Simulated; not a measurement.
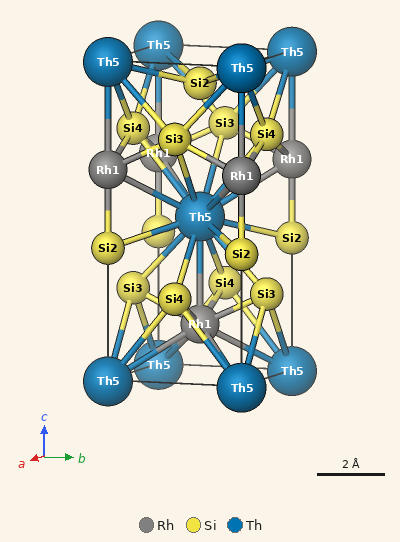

**Figure 1.** The structure as given in the input (ball-and-stick view of the cell 2 times as large as that of the calculation, set on its symmetry axes, seen slightly off an axis; atoms are numbered from 1 in the order of the input).

# Geometry relaxation of ThRhSi3

The run: geometry relaxation of ThRhSi3 (5 atoms in the cell). Method and program: DFT PBE, scalar-relativistic, plane waves, PAW, no spin polarisation.

The structure derives from a Materials Project entry. It belongs to a series of runs on one base structure; here: volume 18.200 Å³/atom. Figures and captions count atoms from 1; the log counts them from 0 in places.

## Input file
```yaml
crystal:
  lattice:
    - [-2.160815292, 2.160815292, 4.8725003828]
    - [2.160815292, -2.160815292, 4.8725003828]
    - [2.160815292, 2.160815292, -4.8725003828]
  atoms:
    - { symbol: Rh, position: [0.6591022164, 0.6591022164, 0.0] }
    - { symbol: Si, position: [0.413249016, 0.413249016, 0.0] }
    - { symbol: Si, position: [0.2629498357, 0.7629498357, 0.5] }
    - { symbol: Si, position: [0.7629498357, 0.2629498357, 0.5] }
    - { symbol: Th, position: [0.9957491062, 0.9957491062, 0.0] }
basis:
  ecutwfc: 420
  ecutrho_ratio: 4
kpoints:
  mp_grid: { grid: [6, 6, 6] }
hamiltonian:
  xc: pbe
scf:
  occupations: { method: gaussian, width: 0.05 }
output:
  forces: true
  stress: true
  eigenvalues: true
relax:
  f_tol: 0.04
  max_steps: 40
  cell: { stress_tol: 0.4, fix: [volume] }
```

Run on 8 threads of Arm Neoverse V1, 24 GiB of memory available, shared host.

Run as:
```bash
dft run input.yaml --threads 8 --pin off --max-ram 12288MiB --backend cpu --events-out ev --progress --plain --runs-dir out
```

## What the program printed
```
Engine: dft, aarch64-unknown-linux-gnu
Pseudopotentials: kind: paw
Pseudopotential: Rh, paw, valence charge 17, recommended cutoff 420 eV (normal), Rh.paw
Pseudopotential: Si, paw, valence charge 4, recommended cutoff 420 eV (normal), Si.paw
Pseudopotential: Th, paw, valence charge 12, recommended cutoff 420 eV (normal), Th.paw
Functional definition: PBE
  parameter kappa = 0.804
  parameter beta = 0.06672455060314922
  exchange = pbe_x(kappa = kappa, mu = beta*pi^2/3)
  correlation = pbe_c(beta = beta)
Crystal: 5 atoms, lattice volume = 91.001 Å³
Basis set: ecut = 420 eV, 1753 PW (Γ), exchange–correlation on 80×80×80 points (8 copies of the dense FFT grid, shifted against one another)
Bands: 26, of which v1, the nominal top of the filled ones, is band 21 counted from 1 (20 counted from 0)
Symmetry: 8 space group operations
Space group: I4mm (ITA 107), of the structure as read, at distance tolerance 4.5e-5 Å
k-points: 30 of 216 (time reversal used)
Non-local potential: Rh, projectors of the file, l = 0: 3, l = 1: 2, l = 2: 2, l = 3: 1
Non-local potential: Si, projectors of the file, l = 0: 2, l = 1: 2, l = 2: 2
Non-local potential: Th, projectors of the file, l = 0: 3, l = 1: 2, l = 2: 2, l = 3: 3
PAW form: soft (Blöchl's): semilocal exchange-correlation on the pseudo side does not see the compensation charge
PAW one-centre angular grid: Rh, 590 points (default); XC on 64 Gauss nodes
PAW one-centre angular grid: Si, 110 points (default); XC on 64 Gauss nodes
PAW one-centre angular grid: Th, 590 points (default); XC on 64 Gauss nodes
Initial density: superposition of atomic densities (neutral atoms: chi_scale 0, normalization atom), corrected by the library's trained network
Initial wavefunctions: pseudopotential atomic-orbital guess
Functional: x = pbe(κ = 0.804, μ = 0.2195149727645171), c = pbe(β = 0.06672455060314922)
SCF iter   1: F=—  HF=-21548.035500 eV  |F-HF|=—  |Δ(HF+E_count)|=         —  Δρ=4.59e-3  dr2=2.10e-2  ethr=1.77e-3  ⟨swp⟩=5.7  Hψ=3466  notcnv=0
preconditioner: auto → Kerker (q_TF=auto, 2.389 Å⁻¹)  [metal: Δε(μ)=0.046 eV  Ē_g=8.372 eV  σ=0.050 eV  W_gap=0.48  n_scr=14 (ndim 8)  ℏωp=21.7 eV  f_vac=0.000  D(μ)=2.89/eV (n_scr^D=14)]
SCF iter   2: F=—  HF=-21548.035502 eV  |F-HF|=—  |Δ(HF+E_count)|=   1.07e-6  Δρ=2.64e-3  dr2=6.50e-3  ethr=5.12e-5  ⟨swp⟩=1.8  Hψ=1223  notcnv=0
SCF iter   3: F=—  HF=-21548.035601 eV  |F-HF|=—  |Δ(HF+E_count)|=   9.98e-5  Δρ=1.51e-3  dr2=3.36e-3  ethr=1.59e-5  ⟨swp⟩=2.1  Hψ=1088  notcnv=0
SCF iter   4: F=—  HF=-21548.035239 eV  |F-HF|=—  |Δ(HF+E_count)|=   3.63e-4  Δρ=3.17e-4  dr2=1.17e-4  ethr=8.20e-6  ⟨swp⟩=2.0  Hψ=1010  notcnv=0
SCF iter   5: F=—  HF=-21548.035228 eV  |F-HF|=—  |Δ(HF+E_count)|=   1.02e-5  Δρ=1.49e-4  dr2=2.96e-5  ethr=2.85e-7  ⟨swp⟩=2.0  Hψ=1083  notcnv=0
SCF iter   6: F=—  HF=-21548.035217 eV  |F-HF|=—  |Δ(HF+E_count)|=   1.10e-5  Δρ=4.45e-5  dr2=2.56e-6  ethr=7.21e-8  ⟨swp⟩=2.4  Hψ=1028  notcnv=0  defer=2
SCF iter   7: F=-21548.035217 eV  HF=-21548.035217 eV  |F-HF|=1.87e-8  |Δ(HF+E_count)|=   1.93e-7  Δρ=7.14e-6  dr2=5.14e-8  ethr=2.44e-10  ⟨swp⟩=8.5  Hψ=4063  notcnv=0
SCF 1 converged in 7 iterations: F = -21548.035217 eV  dr2 = 5.14e-8
  greatest PAW one-centre occupation: 1.000 electrons in one spin orbital (limit 2), on the Rh atom at site 0 (counted from 0), in its partial waves of l = 0
relax step   1: F+E_penalty+E_count = -21548.03521711 eV  Δ(F+E_penalty+E_count) = +0.000e0 eV  max|allowed force component| = 2.407e-1 eV/Å  Δτ_max = 0.0000 Å  P = -2.850 GPa  Ω = 91.001 Å³  fix = [volume]  reactions: volume -2.850 GPa  (7 SCF iters, dr2 threshold 1.00e-7 eV, accepted)
Initial density: handed on by an earlier stage of this run
Initial wavefunctions: those handed on with the density
iter 1 solved again at ethr=4.58e-5 eV; its pass at ethr=3.10e-3 eV (dr2=1.88e-2 eV) is discarded
SCF iter   1: F=—  HF=-21548.043905 eV  |F-HF|=—  |Δ(HF+E_count)|=         —  Δρ=3.31e-3  dr2=1.87e-2  ethr=4.58e-5  ⟨swp⟩=1.3  Hψ=4737  notcnv=0
preconditioner: auto → none  [insulator: Δε(μ)=0.049 eV  Ē_g=8.366 eV  σ=0.050 eV  W_gap=0.51  n_scr=14 (ndim 8)  ℏωp=21.7 eV  f_vac=0.000  D(μ)=3.23/eV (n_scr^D=30)  ε∞_Penn≈7.7]
SCF iter   2: F=—  HF=-21548.039327 eV  |F-HF|=—  |Δ(HF+E_count)|=   4.58e-3  Δρ=1.29e-3  dr2=2.70e-3  ethr=4.55e-5  ⟨swp⟩=2.0  Hψ=1406  notcnv=0
SCF iter   3: F=—  HF=-21548.038644 eV  |F-HF|=—  |Δ(HF+E_count)|=   6.84e-4  Δρ=6.94e-4  dr2=2.18e-4  ethr=6.58e-6  ⟨swp⟩=2.0  Hψ=1243  notcnv=0
SCF iter   4: F=—  HF=-21548.038619 eV  |F-HF|=—  |Δ(HF+E_count)|=   2.46e-5  Δρ=2.27e-4  dr2=3.48e-5  ethr=5.31e-7  ⟨swp⟩=2.0  Hψ=1164  notcnv=0
SCF iter   5: F=—  HF=-21548.038620 eV  |F-HF|=—  |Δ(HF+E_count)|=   1.08e-6  Δρ=8.56e-5  dr2=1.28e-5  ethr=8.48e-8  ⟨swp⟩=2.0  Hψ=1149  notcnv=0
SCF iter   6: F=-21548.038618 eV  HF=-21548.038618 eV  |F-HF|=4.69e-8  |Δ(HF+E_count)|=   2.06e-6  Δρ=2.11e-5  dr2=2.44e-7  ethr=1.22e-9  ⟨swp⟩=4.8  Hψ=3709  notcnv=0
SCF 2 converged in 6 iterations: F = -21548.038618 eV  dr2 = 2.44e-7
relax step   2: F+E_penalty+E_count = -21548.03861808 eV  Δ(F+E_penalty+E_count) = -3.401e-3 eV  max|allowed force component| = 2.196e-1 eV/Å  Δτ_max = 0.0445 Å  P = -3.423 GPa  Ω = 91.001 Å³  energy of the carried Pulay correction = +8.014e-18 eV  fix = [volume]  reactions: volume -3.423 GPa  (6 SCF iters, dr2 threshold 5.00e-7 eV, accepted)
iter 1 solved again at ethr=1.04e-5 eV; its pass at ethr=3.10e-3 eV (dr2=4.26e-3 eV) is discarded
SCF iter   1: F=—  HF=-21548.044380 eV  |F-HF|=—  |Δ(HF+E_count)|=         —  Δρ=1.25e-3  dr2=4.38e-3  ethr=1.04e-5  ⟨swp⟩=2.2  Hψ=4679  notcnv=0
preconditioner: auto → Kerker (q_TF=auto, 2.389 Å⁻¹)  [metal: Δε(μ)=0.015 eV  Ē_g=8.352 eV  σ=0.050 eV  W_gap=0.17  n_scr=14 (ndim 8)  ℏωp=21.7 eV  f_vac=0.000  D(μ)=3.46/eV (n_scr^D=32)]
SCF iter   2: F=—  HF=-21548.043684 eV  |F-HF|=—  |Δ(HF+E_count)|=   6.96e-4  Δρ=7.13e-4  dr2=1.37e-3  ethr=1.04e-5  ⟨swp⟩=1.2  Hψ=797  notcnv=0
SCF iter   3: F=—  HF=-21548.043335 eV  |F-HF|=—  |Δ(HF+E_count)|=   3.49e-4  Δρ=5.34e-4  dr2=4.77e-4  ethr=3.34e-6  ⟨swp⟩=2.0  Hψ=1082  notcnv=0
SCF iter   4: F=—  HF=-21548.043268 eV  |F-HF|=—  |Δ(HF+E_count)|=   6.72e-5  Δρ=1.16e-4  dr2=2.57e-5  ethr=1.16e-6  ⟨swp⟩=2.0  Hψ=1033  notcnv=0
SCF iter   5: F=—  HF=-21548.043261 eV  |F-HF|=—  |Δ(HF+E_count)|=   6.74e-6  Δρ=4.67e-5  dr2=1.61e-6  ethr=6.27e-8  ⟨swp⟩=2.0  Hψ=1300  notcnv=0
SCF iter   6: F=-21548.043261 eV  HF=-21548.043261 eV  |F-HF|=8.21e-8  |Δ(HF+E_count)|=   8.24e-8  Δρ=9.88e-6  dr2=1.46e-7  ethr=1.22e-9  ⟨swp⟩=6.1  Hψ=3380  notcnv=0
SCF 3 converged in 6 iterations: F = -21548.043261 eV  dr2 = 1.46e-7
relax step   3: F+E_penalty+E_count = -21548.04326085 eV  Δ(F+E_penalty+E_count) = -4.643e-3 eV  max|allowed force component| = 3.536e-2 eV/Å  Δτ_max = 0.0138 Å  P = -3.463 GPa  Ω = 91.001 Å³  energy of the carried Pulay correction = +8.014e-18 eV  fix = [volume]  reactions: volume -3.463 GPa  (6 SCF iters, dr2 threshold 5.00e-7 eV, accepted)
Initial wavefunctions: pseudopotential atomic-orbital guess (no wavefunctions were taken with the density)
iter 1 solved again at ethr=6.39e-7 eV; its pass at ethr=3.10e-3 eV (dr2=2.62e-4 eV) is discarded
SCF iter   1: F=—  HF=-21548.043267 eV  |F-HF|=—  |Δ(HF+E_count)|=         —  Δρ=9.67e-6  dr2=1.46e-7  ethr=6.39e-7  ⟨swp⟩=3.0  Hψ=5472  notcnv=0
eigensolver tolerance schedule: the retry pair's looser diagonalisation over-reported the residual by 1792.94 of it (diagonalisation noise at 0.59 of the residual, at the tolerance the schedule requests for it); recorded, not acted on — ethr = c·dr2/N_el stays at c = 1.0e-1
preconditioner: auto → Kerker (q_TF=auto, 2.389 Å⁻¹)  [metal: Δε(μ)=0.036 eV  Ē_g=8.356 eV  σ=0.050 eV  W_gap=0.35  n_scr=14 (ndim 8)  ℏωp=21.7 eV  f_vac=0.000  D(μ)=3.49/eV (n_scr^D=32)]
SCF iter   2: F=—  HF=-21548.043264 eV  |F-HF|=—  |Δ(HF+E_count)|=   3.49e-6  Δρ=5.91e-6  dr2=5.64e-8  ethr=3.56e-10  ⟨swp⟩=3.3  Hψ=1685  notcnv=0
SCF iter   3: F=—  HF=-21548.043264 eV  |F-HF|=—  |Δ(HF+E_count)|=   2.10e-9  Δρ=4.03e-6  dr2=2.43e-8  ethr=1.38e-10  ⟨swp⟩=2.3  Hψ=1094  notcnv=0
SCF iter   4: F=-21548.043264 eV  HF=-21548.043264 eV  |F-HF|=9.60e-10  |Δ(HF+E_count)|=   2.59e-9  Δρ=9.46e-7  dr2=1.30e-9  ethr=7.80e-12  ⟨swp⟩=4.2  Hψ=3423  notcnv=0
SCF 4 converged in 4 iterations: F = -21548.043264 eV  dr2 = 1.30e-9
relax step   4: F+E_penalty+E_count = -21548.04326359 eV  Δ(F+E_penalty+E_count) = -2.735e-6 eV  max|allowed force component| = 3.548e-2 eV/Å  Δτ_max = 0.0000 Å  P = -3.465 GPa  Ω = 91.001 Å³  fix = [volume]  reactions: volume -3.465 GPa  stress off target by 7.14e-3 GPa on what of the cell is left free  SCF on the basis re-selected at this cell (its energy is not comparable with the rows above)  (4 SCF iters)
```

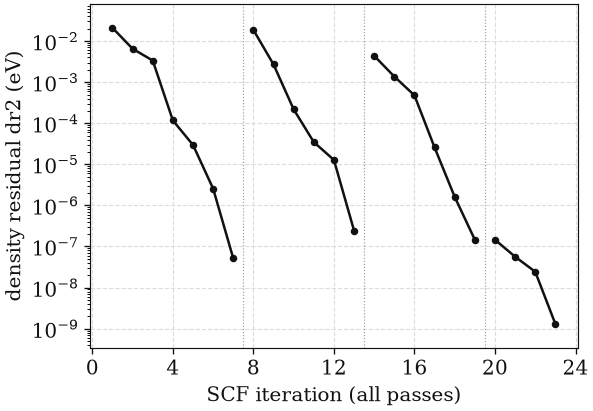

**Figure 2.** Convergence of the self-consistent field: density residual dr2 against the SCF iteration. The dotted lines part the SCF passes of the relaxation: geometry steps, rejected trials and re-solves on a re-selected basis. The passes take 7, 6, 6 and 4 iterations.

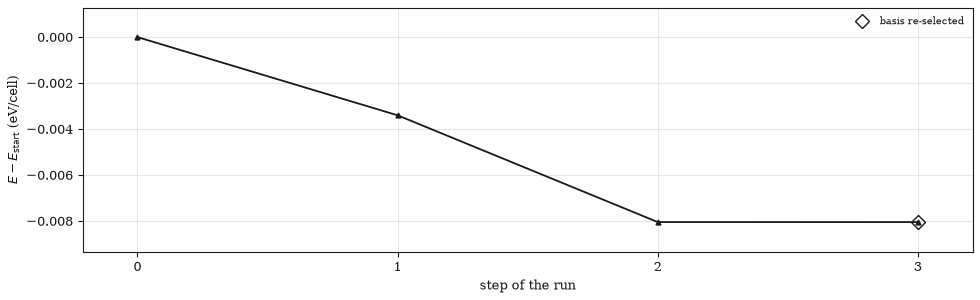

**Figure 3.** Progress of the relaxation, step by step (the first geometry is step 0 here and step 1 in the log).

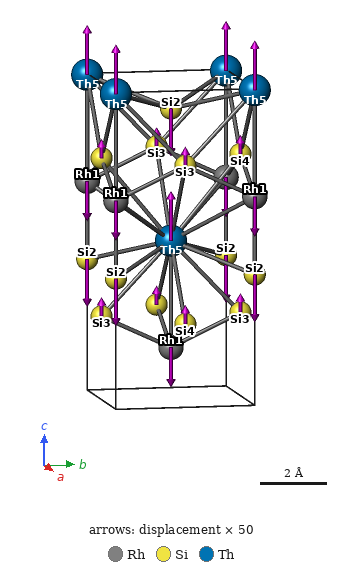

**Figure 4.** The starting structure with the displacements as pink arrows, magnified 50 times (ball-and-stick view of the cell 2 times as large as that of the calculation, set on its symmetry axes, seen slightly off an axis). Th5 moves most: 0.031 Å. Largest moves by element: Th 0.031 Å, Si 0.030 Å, Rh 0.025 Å. The cell stays as it was. Among the contacts that change: Rh1–Th5 3.281 → 3.336 Å, Si2–Th5 3.160 → 3.176 Å, Rh1–Si3 2.386 → 2.402 Å, Si3–Th5 3.384 → 3.369 Å. Among the angles that change: Th5–Si2–Th5 150.5° → 148.4°. The space group stays I4mm (No. 107). The energy falls by 8.0 meV per cell of the calculation in 2 geometry steps. The largest force component goes from 0.24 to 0.035 eV/Å. Pressure: −2.85 GPa at the start and −3.46 GPa at the end. A last SCF at the same geometry on a re-selected plane-wave basis shifts the energy by next to nothing (0.0 meV per cell of the calculation). (Atoms are counted from 1 in the order of the input.)

```
basis re-selected at this cell: Δ(F+E_penalty+E_count) = -2.735e-6 eV, ΔP = -0.001 GPa vs the last step (what re-selecting the basis moved, of the pressure what is left beyond the Pulay correction that the steps carried, after the strain that the cell walked since its last selection, with what the two solves' SCF thresholds leave and, on support functions, any second-order correction that the steps lacked; it is no measure of the basis error at this ecutwfc). This SCF's stress stands 7.14e-3 GPa from its target on what of the cell is left free (relax.cell.stress_tol is 4.00e-1 GPa) and its largest allowed force component is 3.55e-2 eV/Å (relax.f_tol is 4.00e-2 eV/Å): within both
SCF converged after 4 iterations
Free energy (F): -21548.043264 eV
Harris-Foulkes:  -21548.043264 eV  (|F-HF|=9.60e-10)
Internal energy: -21548.038901 eV  (E = F + TS)
E sigma→0 (E₀):  -21548.041082 eV
Entropy (-TS):   -0.004362 eV (-0.872 meV/atom)
Fermi energy:    13.988571 eV
--- Per-component energies (eV) ---
  E_band       = -159.174869
  E_kinetic    = 924.179554
  E_local      = -3093.517723  (includes V_loc(G=0)·N_el)
  E_nonlocal   = 587.938031
  E_hartree    = 1173.937137
  E_xc         = -779.413374
  E_vxc        = -600.628808  (∫ρ·V_xc dr)
  E_paw        = -17173.569197  (= ΣΔE_a)
  E_vpaw       = -325.022625  (= ΣTr[D̂ρ^β])
  E_aug_tail   = 0.000930  (compensation charges beyond the density's cutoff)
  E_ewald      = -3187.594259
  E_smearing   = -0.004362  (= −TS)
  E_closure    = 0.000000  (closes the sum)
  Σ components = -21548.043264   (vs F -21548.043264, Δ=0.00e0)
--- Forces (eV/Å), atoms counted from 1 ---
  atom   1  Rh     0.00000000     0.00000000     0.03186631
  atom   2  Si     0.00000000    -0.00000000     0.01770822
  atom   3  Si    -0.00000000     0.00000000    -0.03548708
  atom   4  Si     0.00000000    -0.00000000    -0.03548708
  atom   5  Th    -0.00000000     0.00000000     0.02138890
  max |Σ_I F_I| component: 1.07e-5 eV/Å
--- Stress (GPa, compression-positive) ---
       -3.468268      -0.000000      -0.000000
       -0.000000      -3.468268      -0.000000
       -0.000000      -0.000000      -3.457561
  P = ⅓ Tr σ = -3.4647 GPa (-34.647 kbar)
--- Band table (eV; the first three rows and the last of 30) ---
  k-point 0: bands = ["-64.8376", "-32.7705", "-32.7616", "-32.7616", "-25.7697", "-3.8876", "-3.6511", "-3.6511", "2.1970", "7.4082", "7.4415", "8.8144", "8.8144", "10.2112", "10.2262", "10.8431", "11.2352", "12.0280", "12.0280", "13.6307", "13.6307", "14.7564", "14.9179", "15.5209", "15.7382", "15.7382"]
  k-point 1: bands = ["-64.8376", "-32.7703", "-32.7621", "-32.7620", "-25.7660", "-3.8724", "-3.7485", "-3.7206", "2.7157", "6.5999", "7.2846", "8.5660", "9.2443", "10.4363", "10.7124", "11.0429", "11.1181", "11.8063", "12.2093", "12.6492", "13.3429", "14.9852", "15.3752", "15.5698", "15.6055", "15.7259"]
  k-point 2: bands = ["-64.8375", "-32.7701", "-32.7630", "-32.7629", "-25.7588", "-3.9041", "-3.8552", "-3.8295", "3.9114", "5.7100", "6.6469", "8.6892", "9.5610", "9.9607", "10.1081", "10.8631", "11.5390", "11.8646", "11.8886", "12.1207", "14.9289", "15.0843", "15.4021", "15.5972", "15.8470", "16.0375"]
  k-point 29: bands = ["-64.8376", "-32.7707", "-32.7616", "-32.7616", "-25.7687", "-4.0267", "-3.6576", "-3.6576", "3.2134", "5.9796", "7.0805", "9.2876", "9.2876", "9.3832", "10.9141", "11.2497", "11.2497", "11.3465", "13.2110", "14.2598", "14.2598", "14.9240", "15.0047", "15.3498", "15.6858", "15.7865"]
--- Relaxed structure (3 steps of the walk, 3 accepted, 1 SCFs on fresh bases) ---
  F+E_penalty+E_count = -21548.04326359 eV   max|allowed force component| = 3.548e-2 eV/Å   (the final SCF, on the basis selected at the relaxed cell)
  cell:  # Å, volume = 91.0012 Å³
    - [-2.160854160172683, 2.160854160172683, 4.872325097038939]
    - [2.160854160172683, -2.160854160172683, 4.872325097038939]
    - [2.160854160172683, 2.160854160172683, -4.872325097038939]
  atoms:
    - { symbol: Rh, position: [0.6565619984154906, 0.6565619984154906, -1.1210236688945668e-18] }
    - { symbol: Si, position: [0.4102067780996794, 0.4102067780996794, -1.3379125828017739e-18] }
    - { symbol: Si, position: [0.26416725145743436, 0.7641672514574342, 0.49999999999999994] }
    - { symbol: Si, position: [0.7641672514574342, 0.26416725145743436, 0.49999999999999994] }
    - { symbol: Th, position: [0.9988967305699612, 0.9988967305699612, 1.3666339632288976e-18] }
```

## Trajectory as extended XYZ (Å, eV, eV/Å), 4 frames, from step=1 to step=4
```
5
Lattice="-2.1608 2.1608 4.8725 2.1608 -2.1608 4.8725 2.1608 2.1608 -4.8725" Properties=species:S:1:pos:R:3:forces:R:3 step=1 energy=-21548.03522 pressure_GPa=-2.85
Rh    0.0000    0.0000    6.4230    0.0000   0.0000  -0.2408
Si    0.0000    0.0000    4.0271    0.0000   0.0000  -0.1408
Si    2.1608    0.0000    2.5624    0.0000   0.0000   0.0992
Si    0.0000    2.1608    2.5624    0.0000   0.0000   0.0992
Th    0.0000    0.0000    9.7036    0.0000   0.0000   0.1829
5
Lattice="-2.1563 2.1563 4.8930 2.1563 -2.1563 4.8930 2.1563 2.1563 -4.8930" Properties=species:S:1:pos:R:3:forces:R:3 step=2 energy=-21548.03862 pressure_GPa=-3.42
Rh    0.0000    0.0000    6.4254    0.0000   0.0000  -0.0162
Si    0.0000    0.0000    4.0259    0.0000   0.0000  -0.0910
Si    2.1563    0.0000    2.5723    0.0000   0.0000   0.1634
Si    0.0000    2.1563    2.5723    0.0000   0.0000   0.1634
Th    0.0000    0.0000    9.7891    0.0000   0.0000  -0.2196
5
Lattice="-2.1609 2.1609 4.8723 2.1609 -2.1609 4.8723 2.1609 2.1609 -4.8723" Properties=species:S:1:pos:R:3:forces:R:3 step=3 energy=-21548.04326 pressure_GPa=-3.46
Rh    0.0000    0.0000    6.3980    0.0000   0.0000   0.0319
Si    0.0000    0.0000    3.9973    0.0000   0.0000   0.0176
Si    2.1609    0.0000    2.5742    0.0000   0.0000  -0.0354
Si    0.0000    2.1609    2.5742    0.0000   0.0000  -0.0354
Th    0.0000    0.0000    9.7339    0.0000   0.0000   0.0211
5
Lattice="-2.1609 2.1609 4.8723 2.1609 -2.1609 4.8723 2.1609 2.1609 -4.8723" Properties=species:S:1:pos:R:3:forces:R:3 step=4 energy=-21548.04326 pressure_GPa=-3.46
Rh    0.0000    0.0000    6.3980    0.0000   0.0000   0.0319
Si    0.0000    0.0000    3.9973    0.0000   0.0000   0.0177
Si    2.1609    0.0000    2.5742    0.0000   0.0000  -0.0355
Si    0.0000    2.1609    2.5742    0.0000   0.0000  -0.0355
Th    0.0000    0.0000    9.7339    0.0000   0.0000   0.0214
```

## Summary

- outcome: converged
- space group (tolerance 0.01 Å): I4mm (107)
- electrons treated: 41
- free energy: −21548.0433 eV
- Fermi energy: 13.989 eV
- gap on the k-point mesh: none (metallic)
- pressure: −3.46 GPa
- final volume: 91.00 Å³
- largest force (length of the vector) at the end: 0.035 eV/Å
- final cell: a = 5.751 Å, b = 5.751 Å, c = 5.751 Å, α = 135.86°, β = 135.86°, γ = 64.19°
- wall time: 6.5 s (CPU time 43 s)
- peak memory: 0.52 GiB

## Notes

Spin–orbit coupling is left out, which matters for Th.
